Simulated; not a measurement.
# InP: thermal expansion from first principles

InP, cubic, space group F4̄3m (No. 216); a = 5.907 Å. Computed with r²SCAN phonons from the program in the quasi-harmonic approximation.

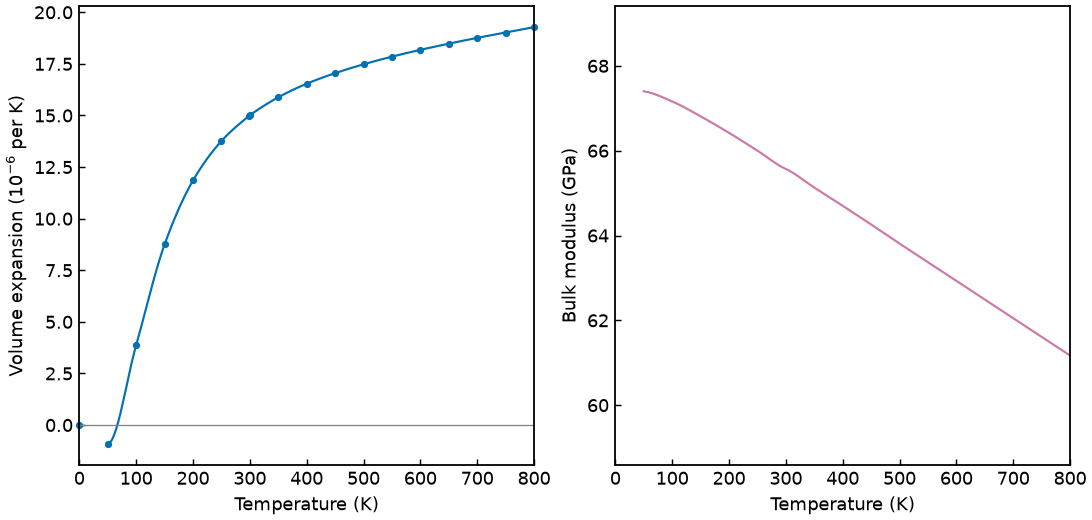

At 300 K the volume grows by 15.0 × 10⁻⁶ per kelvin, which is 5.0 × 10⁻⁶ for a length. Below about 70 K the coefficient is negative: there the crystal contracts as it warms. The bulk modulus falls from 67 GPa near 0 K to 61 GPa at 800 K. The quasi-harmonic approximation behind this lets the phonons depend on the volume and on nothing else, which fails near melting.

Cost of the run (DFPT phonons and thermal expansion, r2SCAN, InP, 2 atoms, k-mesh 8×8×8, cutoff 580 eV, q-mesh 4×4×4): 41 min of wall time on 8 threads of Arm Neoverse V1, shared host.
